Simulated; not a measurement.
**Run report: LiVO₂, single-point calculation (part 1 of 4)**

The run: single-point calculation of LiVO₂ (R-3m, 8 atoms in the cell). Method and program: DFT PBE+U, scalar-relativistic, plane waves, PAW, Ueff = 3.25 eV on V d, spin-polarised.

The structure derives from an entry of the Crystallography Open Database. It belongs to a series of runs on one base structure; here: coarse mesh, to find the state of the open shells. Figures and captions count atoms from 1; the log counts them from 0 in places.

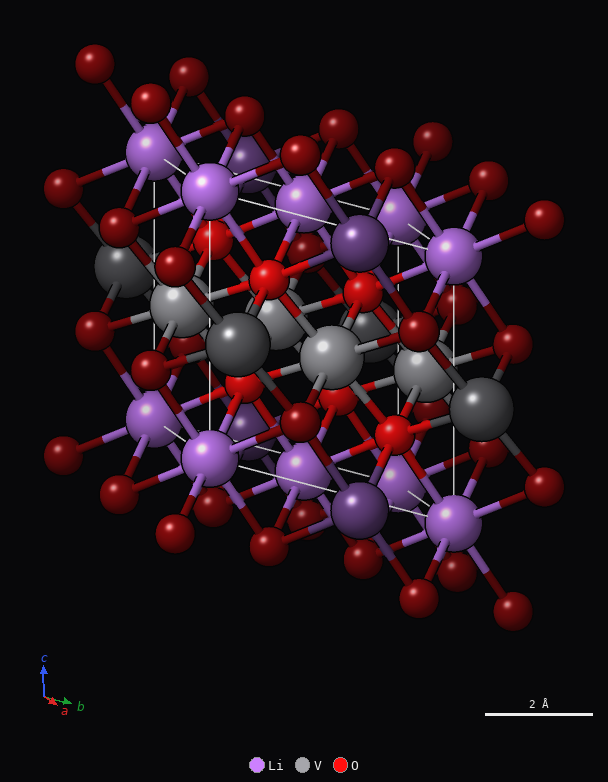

Figure 1. The input geometry (ball-and-stick view of the reduced cell, seen slightly off an axis; neighbours outside the cell are drawn fainter). An atom can appear more than once, as a periodic image.

## Summary

| quantity | value |
| --- | --- |
| outcome | converged |
| space group (tolerance 0.01 Å) | R-3m (166) |
| electrons treated | 56 |
| free energy | −8507.5974 eV |
| Fermi energy | 10.307 eV |
| gap on the k-point mesh | 1.89 eV |
| net moment of the cell | 0.00 μB |
| integrated absolute moment | 4.04 μB |
| pressure | −0.55 GPa |
| largest force (length of the vector) | 0.240 eV/Å |
| hardware | 4 threads of Arm Neoverse V2, 24 GiB of memory available, shared host |
| wall time | 43 s (CPU time 2.8 min) |
| peak memory | 1.2 GiB |

## Remarks

The electronic state found may not be the lowest one. The program warns: another magnetic order may lie lower.

## Input
```yaml
crystal:
  lattice:
    - [1.4900510564, 0.8602813785, 4.8796730294]
    - [-1.4900510564, -0.8602813785, 9.7593460588]
    - [0.0, -3.441125514, 9.7593460588]
  atoms:
    - { symbol: Li, position: [0.0, 0.0, 1.0] }
    - { symbol: V, position: [0.5, 0.5, 0.0], spin: 2.0 }
    - { symbol: O, position: [0.2428985254, 0.2428985254, 0.0] }
    - { symbol: O, position: [0.7571014746, 0.7571014746, 0.0] }
    - { symbol: Li, position: [0.0, 0.0, 0.5] }
    - { symbol: V, position: [0.5, 0.5, 0.5], spin: -2.0 }
    - { symbol: O, position: [0.2428985254, 0.2428985254, 0.5] }
    - { symbol: O, position: [0.7571014746, 0.7571014746, 0.5] }
basis:
  ecutwfc: 420
  ecutrho_ratio: 4
kpoints:
  mp_grid: { grid: [5, 5, 5] }
hamiltonian:
  xc: pbe
  hubbard: { sites: [{ species: V, l: d, u_eff: 3.25 }] }
scf:
  occupations: { method: gaussian, width: 0.05 }
output:
  forces: true
  stress: true
  eigenvalues: true
  populations: true
  hubbard: { sites: [{ species: V, l: d }] }
magnetization:
  spin_polarized: true
```

Command:
```bash
dft run input.yaml --threads 4 --pin off --max-ram 7168MiB --backend cpu --events-out ev --progress --plain --runs-dir out
```

## Log
```
basis.fft_grid_basis auto: the FFT boxes are laid along the combinations [[1, 0, 0], [0, 1, -1], [-2, 1, 0]] of the cell's own vectors, 5.174, 2.980 and 5.162 Å long. The dense box has 36×20×36 points. Along the cell's own vectors, as sized, it would have 36×72×72, 7.20 times as many. basis.fft_grid_basis: typed keeps the cell's own vectors: state it where this run's energies or levels are differenced outside the engine with another run's, or held beside a run that keeps those vectors.
Li: projections on atomic orbitals take those of the free atom 1s2 2s1, of charge +0.00 (hamiltonian.pseudopotentials.projection_atoms); the dataset's partial waves leave at most 8.9e-11 of an orbital's norm unspanned inside its sphere
V: projections on atomic orbitals take those of the free atom [Ne] 3s2 3p6 3d3 4s2, of charge +0.00 (hamiltonian.pseudopotentials.projection_atoms); the dataset's partial waves leave at most 5.8e-7 of an orbital's norm unspanned inside its sphere
O: projections on atomic orbitals take those of the free atom [He] 2s2 2p4, of charge +0.00 (hamiltonian.pseudopotentials.projection_atoms); the dataset's partial waves leave at most 1.9e-8 of an orbital's norm unspanned inside its sphere
Engine: dft, aarch64-unknown-linux-gnu
Pseudopotentials: kind: paw
Pseudopotential: Li, paw, valence charge 3, recommended cutoff 420 eV (normal), Li.paw
Pseudopotential: V, paw, valence charge 13, recommended cutoff 420 eV (normal), V.paw
Pseudopotential: O, paw, valence charge 6, recommended cutoff 420 eV (normal), O.paw
Functional definition: PBE
  parameter kappa = 0.804
  parameter beta = 0.06672455060314922
  exchange = pbe_x(kappa = kappa, mu = beta*pi^2/3)
  correlation = pbe_c(beta = beta)
Crystal: 8 atoms, lattice volume = 75.061 Å³
Basis set: ecut = 420 eV, 1435 PW (Γ), FFT grids on a1, a2−a3, −2a1+a2, exchange–correlation on 72×40×72 points (8 copies of the dense FFT grid, shifted against one another)
Bands: 38, of which v1, the nominal top of the filled ones, is band 28 counted from 1 (27 counted from 0)
Symmetry: 4 space group operations
Space group: P2/m (ITA 10), of the structure as read, at distance tolerance 4.2e-5 Å
Magnetic group: BNS 10.49 (UNI 56), of the structure as read, at distance tolerance 4.2e-5 Å
k-points: 39 of 125
Non-local potential: Li, projectors of the file, l = 0: 3, l = 1: 2, l = 2: 1
Non-local potential: V, projectors of the file, l = 0: 3, l = 1: 2, l = 2: 3, l = 3: 1
Non-local potential: O, projectors of the file, l = 0: 2, l = 1: 2, l = 2: 1
PAW form: soft (Blöchl's): semilocal exchange-correlation on the pseudo side does not see the compensation charge
PAW one-centre angular grid: Li, 110 points (default); XC on 64 Gauss nodes
PAW one-centre angular grid: V, 590 points (default); XC on 64 Gauss nodes
PAW one-centre angular grid: O, 110 points (default); XC on 64 Gauss nodes
Initial density: superposition of atomic densities (chi_scale 0.1, normalization cell, long waves kept (reshape's long-wave potential 0.06 eV rms))
Starting moments: Σ|m| = 4 μB on 2 of 8 sites
Starting magnetic order: antiferromagnet; a translation exchanges its spin sublattices: spin-degenerate at every k-point
Initial wavefunctions: pseudopotential atomic-orbital guess
Functional: x = pbe(κ = 0.804, μ = 0.2195149727645171), c = pbe(β = 0.06672455060314922)
```
